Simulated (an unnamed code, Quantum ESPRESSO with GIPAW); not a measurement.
# KY3F10: what the 19F spectrum says of the structure

A crystal of composition KY3F10 (one database entry, not always the ambient form) has the 19F spectrum and parameters below, calculated by GIPAW (PBEsol; shifts against CFCl3, scatter of the reference line 7 ppm; spans on the shift scale).

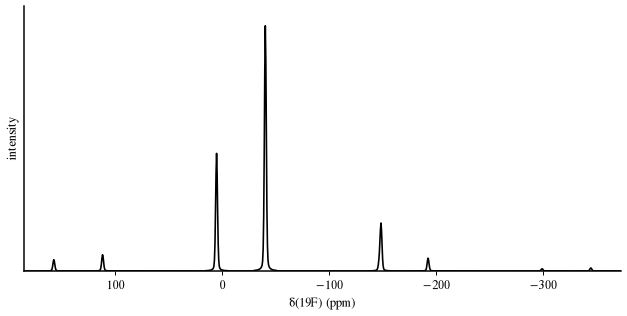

Simulated spectrum: 19F MAS at 100 kHz, 16.4 T (657.3 MHz), lines broadened by 2 ppm; rigid lattice, with dipolar and J couplings left out. Lines over 1.5 % of the strongest (ppm: area): 157.4: 0.05, 111.9: 0.07, 5.3: 0.47, -40.3: 1.00, -146.8: 0.03, -148.4: 0.19, -192.4: 0.05.

```
line  δ_iso (ppm)  relative area  span (ppm)   skew
   A          5.3              3       270.0   0.67
   B        -40.3              6       220.7   0.81
   C       -148.4              1        13.8  -1.00
```

Q: What surrounds each F site, and how symmetric is it?

C: skew ±1 point to an axis of order three or more. The areas settle A, B and C, whose multiplicities are unique. F(3) lies on an axis of order three or more, which demands an axial or isotropic tensor. The structure behind these values (space group R3m; other structures could give like values):

```
line  surroundings  neighbours     bonds (Å)  site symmetry
   A   bound to Y2           2         2.142              m
   B  bound to Y2K           3  2.21 to 3.06              1
   C  bound to KY3           4  2.59 to 2.71             3m
```

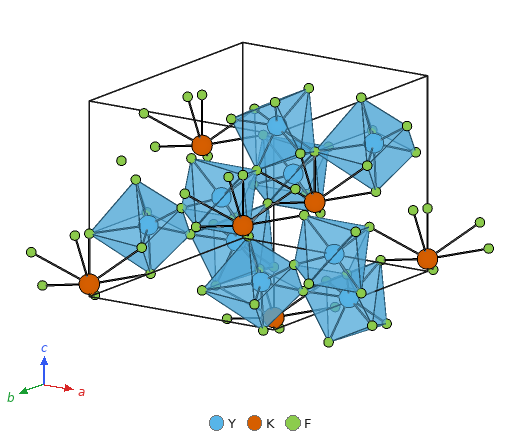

The structure (yttrium blue, potassium orange, fluorine green). Bonds to atoms that aren't drawn are left out. Some periodic images of atoms are drawn too.

Wall times in the study that this comes from, which may hold more runs than are used here (PBEsol, KY3F10, 14 atoms, k-mesh 3×3×3, cutoff 55 Ry), all on 4 MPI ranks of Arm Neoverse V2, shared host:

| program | run | wall time |
| --- | --- | --- |
| Quantum ESPRESSO | SCF | 50 s |
| Quantum ESPRESSO's gipaw.x | NMR shieldings | 8.9 min |

Each time is that of one step. Some steps read the files of earlier runs, which need not all be listed here.

[Banner, clock, file and message-heading lines were taken out of the pw.x and gipaw.x logs.]

[Logs are printed without paths, hosts, clocks, repeated set-up lines and the standing remarks that a program may print on its own settings, such as how far it seeks lower states.]

[Hosts, paths, dates, database ids (printed as entryN), source tags and the programs' standing remarks are cut or masked in the printed files.]

[This study's Quantum ESPRESSO runs used a patched development version (8.0dev).]
